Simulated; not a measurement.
## Run report: C, single-point calculation

The run: single-point calculation of C (slab, 32 atoms in the cell). Method and program: DFT PBE+D3(BJ), scalar-relativistic, plane waves, PAW, no spin polarisation.

The structure derives from an entry of the Crystallography Open Database. It belongs to a series of runs on one base structure; here: the slab alone at its places under the adsorbate.

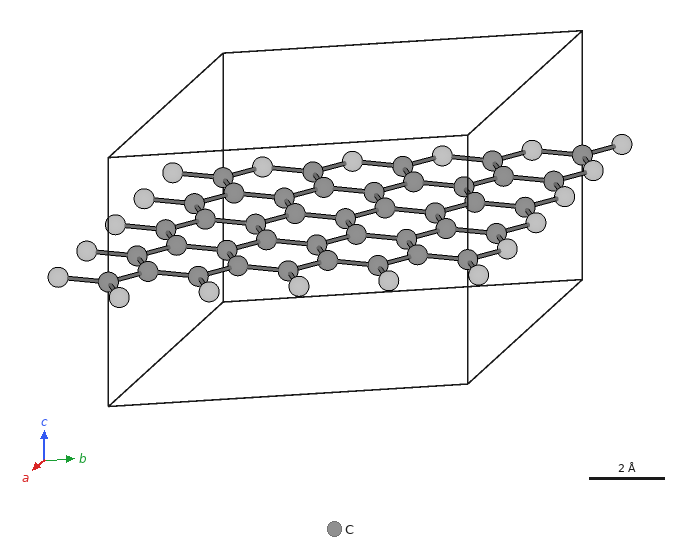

Fig. 1: The input geometry (ball-and-stick view of the cell of the calculation, with the vacuum cut short, seen slightly off an axis; neighbours outside the cell are drawn fainter). An atom can appear more than once, as a periodic image.

**Input file**
```yaml
crystal:
  lattice:
    - [9.8617287217, 0.0, 0.0]
    - [-4.9308643608, 8.5405075982, 0.0]
    - [0.0, 0.0, 21.4340762712]
  atoms:
    - { symbol: C, position: [-5.15444e-05, -0.0001393717, 0.4574032526] }
    - { symbol: C, position: [-1.70544e-05, 0.2499966176, 0.4575917633] }
    - { symbol: C, position: [-4.5121e-05, 0.5001043954, 0.4574060252] }
    - { symbol: C, position: [-7.68651e-05, 0.7499604547, 0.4572104589] }
    - { symbol: C, position: [0.2499808849, -1.45749e-05, 0.4575474411] }
    - { symbol: C, position: [0.2500322689, 0.2500032573, 0.4575900581] }
    - { symbol: C, position: [0.2500234215, 0.5000244273, 0.4575871692] }
    - { symbol: C, position: [0.249985585, 0.7500118357, 0.4575415632] }
    - { symbol: C, position: [0.5000312396, 2.79613e-05, 0.4576169582] }
    - { symbol: C, position: [0.5000761609, 0.2500782615, 0.4575311764] }
    - { symbol: C, position: [0.5001711375, 0.5000958803, 0.4574171236] }
    - { symbol: C, position: [0.5000695905, 0.7500160606, 0.4575315584] }
    - { symbol: C, position: [0.7500378093, -1.75023e-05, 0.4575444747] }
    - { symbol: C, position: [0.7500408931, 0.2500766687, 0.4575378294] }
    - { symbol: C, position: [0.7500576289, 0.5001117118, 0.4572503048] }
    - { symbol: C, position: [0.7500512929, 0.7499494669, 0.457239928] }
    - { symbol: C, position: [0.1665905058, 0.0832550719, 0.4575311764] }
    - { symbol: C, position: [0.1666354271, 0.333305372, 0.4576169582] }
    - { symbol: C, position: [0.1665970762, 0.5833172727, 0.4575315584] }
    - { symbol: C, position: [0.1664955292, 0.833237453, 0.4574171236] }
    - { symbol: C, position: [0.4166343978, 0.0833300761, 0.4575900581] }
    - { symbol: C, position: [0.4166857818, 0.3333479083, 0.4575474411] }
    - { symbol: C, position: [0.4166810817, 0.5833214976, 0.4575415632] }
    - { symbol: C, position: [0.4166432452, 0.833308906, 0.4575871692] }
    - { symbol: C, position: [0.6666837211, 0.0833367158, 0.4575917633] }
    - { symbol: C, position: [0.666718211, 0.3334727051, 0.4574032526] }
    - { symbol: C, position: [0.6667435318, 0.5833728787, 0.4572104589] }
    - { symbol: C, position: [0.6667117877, 0.8332289379, 0.4574060252] }
    - { symbol: C, position: [0.9166257736, 0.0832566647, 0.4575378294] }
    - { symbol: C, position: [0.9166288573, 0.3333508356, 0.4575444747] }
    - { symbol: C, position: [0.9166153738, 0.5833838664, 0.457239928] }
    - { symbol: C, position: [0.9166090378, 0.8332216215, 0.4572503048] }
basis:
  ecutwfc: 600.0
  fft_grid_basis: typed
kpoints:
  mp_grid: { grid: [3, 3, 1] }
hamiltonian:
  xc: pbe
  dispersion: d3bj
  pseudopotentials: { kind: paw }
scf:
  occupations: { method: gaussian, width: 0.05 }
output:
  forces: true
  eigenvalues: true
  write_density: true
  volumetric_format: npy
efield:
  axis: 3
  dipole_correction: true
  ramp_width: 0.04
```

Launched with:
```bash
dft run input.yaml --threads 4 --pin off --max-ram 8847MiB --backend cpu --events-out ev --progress --plain --runs-dir out
```

**Log**
```
Engine: dft, x86_64-unknown-linux-gnu
Pseudopotentials: kind: paw
Pseudopotential: C, paw, valence charge 4, recommended cutoff 420 eV (normal), C.paw
Functional definition: PBE
  parameter kappa = 0.804
  parameter beta = 0.06672455060314922
  exchange = pbe_x(kappa = kappa, mu = beta*pi^2/3)
  correlation = pbe_c(beta = beta)
Crystal: 32 atoms, lattice volume = 1805.267 Å³
Basis set: ecut = 600 eV, 60229 PW (Γ), exchange–correlation on 160×160×360 points (8 copies of the dense FFT grid, shifted against one another)
Bands: 96, of which v1, the nominal top of the filled ones, is band 64 counted from 1 (63 counted from 0)
Symmetry: 2 space group operations
Space group: P2 (ITA 3), of the structure as read, at distance tolerance 1.2e-4 Å
k-points: 5 of 9
Non-local potential: C, projectors of the file, l = 0: 2, l = 1: 2, l = 2: 1
PAW form: soft (Blöchl's): semilocal exchange-correlation on the pseudo side does not see the compensation charge
PAW one-centre angular grid: C, 110 points (default); XC on 64 Gauss nodes
Initial density: superposition of atomic densities (neutral atoms: chi_scale 0, normalization atom), corrected by the library's trained network
Initial wavefunctions: pseudopotential atomic-orbital guess
Functional: x = pbe(κ = 0.804, μ = 0.2195149727645171), c = pbe(β = 0.06672455060314922)
SCF iter   1: F=—  HF=-8032.999448 eV  |F-HF|=—  |Δ(HF+E_count)|=         —  Δρ=1.73e-3  dr2=4.58e-2  ethr=1.77e-3  p=0.000 e·Å  D=5.59e-8 V/Å  ΔV_dip=-0.00 eV  dr2_dipole=1.94e-10  V_vac-E_F(+/−)=4.35/4.35 eV  ⟨swp⟩=16.6  Hψ=3769  notcnv=0  defer=66
efield: sawtooth ramp at fractional position 0.9374 (placed from the atoms, in the widest stretch of the axis that holds none; the zero of the levels goes with the place), width 0.0400; the density the first Hamiltonian is built on has a dipole p = 0.000 e·Å; the dipole correction subtracts the counter field D = 5.59e-8 V/Å, which shifts the + side's vacuum level by -0.00 eV against the − side's; the planar-averaged density in the ramp window peaks in size at 2.8e-6 e/Å³
preconditioner: auto → LDOS  [metal: Δε(μ)=0.006 eV  Ē_g=13.857 eV  σ=0.050 eV  W_gap=0.06  n_scr=172 (ndim 8)  ℏωp=9.9 eV  f_vac=0.797  D(μ)=10.00/eV (n_scr^D=36)  β→1.0]
SCF iter   2: F=—  HF=-8032.995011 eV  |F-HF|=—  |Δ(HF+E_count)|=   4.44e-3  Δρ=3.60e-4  dr2=9.58e-4  ethr=3.58e-5  p=-0.000 e·Å  D=-3.78e-6 V/Å  ΔV_dip=0.00 eV  dr2_dipole=1.36e-9  V_vac-E_F(+/−)=4.25/4.25 eV  ⟨swp⟩=2.0  Hψ=915  notcnv=0  defer=120
SCF iter   3: F=—  HF=-8032.996487 eV  |F-HF|=—  |Δ(HF+E_count)|=   1.48e-3  Δρ=6.24e-5  dr2=1.17e-4  ethr=7.49e-7  p=0.000 e·Å  D=3.01e-6 V/Å  ΔV_dip=-0.00 eV  dr2_dipole=1.13e-9  V_vac-E_F(+/−)=4.25/4.25 eV  ⟨swp⟩=2.0  Hψ=681  notcnv=0  defer=120
SCF iter   4: F=—  HF=-8032.996396 eV  |F-HF|=—  |Δ(HF+E_count)|=   9.11e-5  Δρ=1.67e-5  dr2=4.34e-6  ethr=9.13e-8  p=-0.000 e·Å  D=-3.45e-6 V/Å  ΔV_dip=0.00 eV  dr2_dipole=1.23e-9  V_vac-E_F(+/−)=4.24/4.24 eV  ⟨swp⟩=2.0  Hψ=666  notcnv=0  defer=120
SCF iter   5: F=—  HF=-8032.996669 eV  |F-HF|=—  |Δ(HF+E_count)|=   2.73e-4  Δρ=2.34e-6  dr2=6.71e-8  ethr=7.81e-11  p=0.000 e·Å  D=1.07e-6 V/Å  ΔV_dip=-0.00 eV  dr2_dipole=3.29e-10  V_vac-E_F(+/−)=4.24/4.24 eV  ⟨swp⟩=29.6  Hψ=4394  notcnv=0
SCF iter   6: F=-8032.996670 eV  HF=-8032.996670 eV  |F-HF|=4.18e-8  |Δ(HF+E_count)|=   1.24e-6  Δρ=5.01e-7  dr2=1.03e-8  ethr=5.24e-11  p=-0.000 e·Å  D=-1.09e-6 V/Å  ΔV_dip=0.00 eV  dr2_dipole=7.57e-11  V_vac-E_F(+/−)=4.24/4.24 eV  ⟨swp⟩=10.6  Hψ=2334  notcnv=0
SCF 1 converged in 6 iterations: F = -8032.996670 eV  dr2 = 1.03e-8
  greatest PAW one-centre occupation: 0.673 electrons in one spin orbital (limit 2), on the C atom at site 26 (counted from 0), in its partial waves of l = 0
SCF converged after 6 iterations
Free energy (F): -8032.996670 eV
Harris-Foulkes:  -8032.996670 eV  (|F-HF|=4.18e-8)
Internal energy: -8032.984168 eV  (E = F + TS)
E sigma→0 (E₀):  -8032.990419 eV
Entropy (-TS):   -0.012502 eV (-0.391 meV/atom)
Fermi energy:    -2.480486 eV
Dipole field:    D = 0.000003 V/Å  (p = 0.000028 e·Å, saw-weighted, corrected)
Work function:   Φ+ = 4.2426 eV   Φ− = 4.2426 eV
Levels:          The Fermi level and band energies are counted from a zero that moves with the ramp; work functions are not
--- Per-component energies (eV) ---
  E_band       = -1488.837870
  E_kinetic    = 2906.166744
  E_local      = -56704.015678  (includes V_loc(G=0)·N_el)
  E_nonlocal   = 874.660208
  E_hartree    = 26776.109832
  E_xc         = -1534.695170
  E_vxc        = -1899.809130  (∫ρ·V_xc dr)
  E_paw        = -3179.321477  (= ΣΔE_a)
  E_vpaw       = -218.063456  (= ΣTr[D̂ρ^β])
  E_aug_tail   = 0.000043  (compensation charges beyond the density's cutoff)
  E_efield     = 0.000000  (sawtooth field / dipole correction)
  E_vefield    = -0.000000  (∫n·V_field dr)
  E_ewald      = 22830.946895
  E_disp       = -2.835566  (pairwise vdW)
  E_smearing   = -0.012502  (= −TS)
  E_closure    = -0.000000  (closes the sum)
  Σ components = -8032.996670   (vs F -8032.996670, Δ=0.00e0)
--- Forces (eV/Å), atoms counted from 1 ---
  atom   1  C     -0.01090659     0.03774064     0.01059013
  atom   2  C      0.00322786    -0.00435858     0.00314916
  atom   3  C      0.03146494    -0.03660166     0.00941187
  atom   4  C      0.01518879     0.01183635     0.01501236
  atom   5  C     -0.00602902    -0.01244361    -0.00860720
  atom   6  C     -0.01585808    -0.00833206     0.00354930
  atom   7  C     -0.00913450    -0.01205498     0.00393914
  atom   8  C     -0.00828623    -0.00695489    -0.00748813
  atom   9  C     -0.00676012    -0.00789955    -0.00715323
  atom  10  C     -0.01242058    -0.01796643    -0.00459945
  atom  11  C     -0.05012421    -0.03402818     0.00360482
  atom  12  C     -0.01518059    -0.00965811    -0.00549823
  atom  13  C     -0.01252383    -0.01303900    -0.00809589
  atom  14  C     -0.01101894    -0.01472048    -0.00591224
  atom  15  C      0.00226909    -0.02493416    -0.00334910
  atom  16  C     -0.01850900     0.01631866     0.00124739
  atom  17  C      0.01242058     0.01796643    -0.00459945
  atom  18  C      0.00676012     0.00789955    -0.00715323
  atom  19  C      0.01518059     0.00965811    -0.00549823
  atom  20  C      0.05012421     0.03402818     0.00360482
  atom  21  C      0.01585808     0.00833206     0.00354930
  atom  22  C      0.00602902     0.01244361    -0.00860720
  atom  23  C      0.00828623     0.00695489    -0.00748813
  atom  24  C      0.00913450     0.01205498     0.00393914
  atom  25  C     -0.00322786     0.00435858     0.00314916
  atom  26  C      0.01090659    -0.03774064     0.01059013
  atom  27  C     -0.01518879    -0.01183635     0.01501236
  atom  28  C     -0.03146494     0.03660166     0.00941187
  atom  29  C      0.01101894     0.01472048    -0.00591224
  atom  30  C      0.01252383     0.01303900    -0.00809589
  atom  31  C      0.01850900    -0.01631866     0.00124739
  atom  32  C     -0.00226909     0.02493416    -0.00334910
  max |Σ_I F_I| component: 3.99e-4 eV/Å
--- Band table (eV; the first three rows and the last of 5) ---
  k-point 0: bands = ["-22.0075", "-20.5500", "-20.5449", "-20.5447", "-20.5407", "-20.5404", "-20.5383", "-17.7281", "-17.7269", "-17.7262", "-17.7259", "-17.7250", "-17.7245", "-16.7661", "-16.7655", "-16.7631", "-15.7340", "-15.7303", "-15.7287", "-13.0264", "-13.0250", "-13.0250", "-13.0224", "-13.0187", "-13.0153", "-11.4565", "-11.4564", "-11.4490", "-11.4484", "-11.4462", "-11.4452", "-10.1058", "-9.9219", "-9.9217", "-9.9190", "-9.9176", "-9.9168", "-9.9152", "-8.9183", "-8.9167", "-8.9135", "-8.3810", "-8.3769", "-8.3767", "-8.3736", "-8.3733", "-8.3719", "-7.5474", "-7.5458", "-7.5447", "-7.5441", "-7.5394", "-7.5392", "-5.5350", "-5.5230", "-5.2214", "-5.2212", "-5.2203", "-5.2194", "-5.2191", "-5.2186", "-4.8451", "-4.8435", "-4.8400", "-0.8036", "-0.7981", "-0.7956", "0.3330", "0.3337", "0.3344", "0.3346", "0.3374", "0.3387", "0.7791", "1.5666", "1.9145", "2.6744", "2.7805", "2.7811", "2.7811", "2.7818", "2.7819", "2.7823", "3.0749", "3.5788", "3.5790", "3.5791", "3.5793", "3.5795", "3.5795", "3.9704", "3.9709", "3.9710", "3.9719", "3.9720", "3.9724"]
  k-point 1: bands = ["-21.8436", "-21.3535", "-20.8668", "-20.8660", "-19.9022", "-19.9013", "-19.4244", "-18.9547", "-18.9536", "-18.0286", "-17.5787", "-17.5780", "-17.1622", "-17.1612", "-16.3048", "-16.3038", "-15.0680", "-15.0656", "-14.4434", "-14.4404", "-14.2229", "-13.8990", "-13.8970", "-12.1606", "-12.1596", "-12.1216", "-11.9877", "-11.9838", "-11.0024", "-10.9988", "-10.5438", "-10.5413", "-9.9687", "-9.9644", "-9.9096", "-9.4005", "-9.3973", "-9.3265", "-8.9298", "-8.9267", "-8.7554", "-8.7519", "-8.7510", "-8.4356", "-8.4308", "-8.2811", "-7.8161", "-7.6362", "-7.6352", "-7.5450", "-7.5410", "-7.1082", "-6.6650", "-6.5625", "-6.5613", "-6.1763", "-5.8718", "-5.6873", "-5.1362", "-5.1346", "-4.9495", "-4.9467", "-3.8376", "-3.8363", "-1.1824", "-1.1796", "-0.5281", "-0.5234", "0.0358", "0.0386", "0.2988", "1.0018", "1.6700", "1.7924", "1.9468", "1.9498", "2.1431", "2.3382", "2.3383", "2.4290", "2.4683", "2.8288", "2.9012", "3.1419", "3.1420", "3.3013", "3.4356", "3.4381", "3.5146", "3.5146", "3.5806", "3.6696", "3.6696", "3.9801", "4.2581", "4.2582"]
  k-point 2: bands = ["-21.8436", "-21.3536", "-20.8669", "-20.8658", "-19.9024", "-19.9012", "-19.4246", "-18.9548", "-18.9536", "-18.0287", "-17.5785", "-17.5781", "-17.1622", "-17.1617", "-16.3042", "-16.3029", "-15.0655", "-15.0644", "-14.4465", "-14.4448", "-14.2260", "-13.8963", "-13.8953", "-12.1570", "-12.1566", "-12.1251", "-11.9866", "-11.9850", "-11.0002", "-10.9986", "-10.5459", "-10.5447", "-9.9676", "-9.9655", "-9.9095", "-9.4019", "-9.4004", "-9.3263", "-8.9235", "-8.9223", "-8.7523", "-8.7513", "-8.7506", "-8.4359", "-8.4336", "-8.2760", "-7.8228", "-7.6364", "-7.6354", "-7.5499", "-7.5481", "-7.1070", "-6.6575", "-6.5623", "-6.5612", "-6.1852", "-5.8627", "-5.6846", "-5.1378", "-5.1370", "-4.9510", "-4.9497", "-3.8341", "-3.8334", "-1.1861", "-1.1851", "-0.5230", "-0.5208", "0.0405", "0.0418", "0.2931", "1.0019", "1.6700", "1.7924", "1.9468", "1.9482", "2.1431", "2.3381", "2.3382", "2.4253", "2.4684", "2.8288", "2.9012", "3.1419", "3.1419", "3.3013", "3.4364", "3.4377", "3.5146", "3.5146", "3.5806", "3.6696", "3.6697", "3.9801", "4.2581", "4.2582"]
  k-point 4: bands = ["-21.8436", "-21.3535", "-20.8669", "-20.8660", "-19.9023", "-19.9013", "-19.4245", "-18.9547", "-18.9536", "-18.0286", "-17.5787", "-17.5780", "-17.1623", "-17.1613", "-16.3046", "-16.3036", "-15.0680", "-15.0644", "-14.4445", "-14.4417", "-14.2239", "-13.8988", "-13.8958", "-12.1597", "-12.1584", "-12.1227", "-11.9884", "-11.9832", "-11.0027", "-10.9978", "-10.5452", "-10.5416", "-9.9695", "-9.9635", "-9.9096", "-9.4018", "-9.3974", "-9.3264", "-8.9285", "-8.9246", "-8.7540", "-8.7519", "-8.7511", "-8.4369", "-8.4305", "-8.2795", "-7.8182", "-7.6364", "-7.6352", "-7.5472", "-7.5425", "-7.1078", "-6.6626", "-6.5627", "-6.5611", "-6.1791", "-5.8689", "-5.6865", "-5.1371", "-5.1350", "-4.9508", "-4.9469", "-3.8368", "-3.8351", "-1.1840", "-1.1809", "-0.5279", "-0.5212", "0.0365", "0.0403", "0.2970", "1.0018", "1.6700", "1.7924", "1.9459", "1.9502", "2.1431", "2.3382", "2.3383", "2.4278", "2.4683", "2.8288", "2.9012", "3.1419", "3.1420", "3.3013", "3.4351", "3.4387", "3.5146", "3.5146", "3.5806", "3.6696", "3.6696", "3.9801", "4.2581", "4.2582"]
```

**Summary**

| quantity | value |
| --- | --- |
| outcome | converged |
| electrons treated | 128 |
| free energy | −8032.9967 eV |
| work function, top face | 4.24 eV |
| work function, bottom face | 4.24 eV |
| Fermi energy | −2.480 eV |
| gap on the k-point mesh | none (metallic) |
| work function (upper face) | 4.24 eV |
| largest force (length of the vector) | 0.061 eV/Å |
| hardware | 4 threads of AMD EPYC (Zen 3), 32 GiB of memory available, shared host |
| wall time | 56 s (CPU time 3.5 min) |
| peak memory | 5.3 GiB |
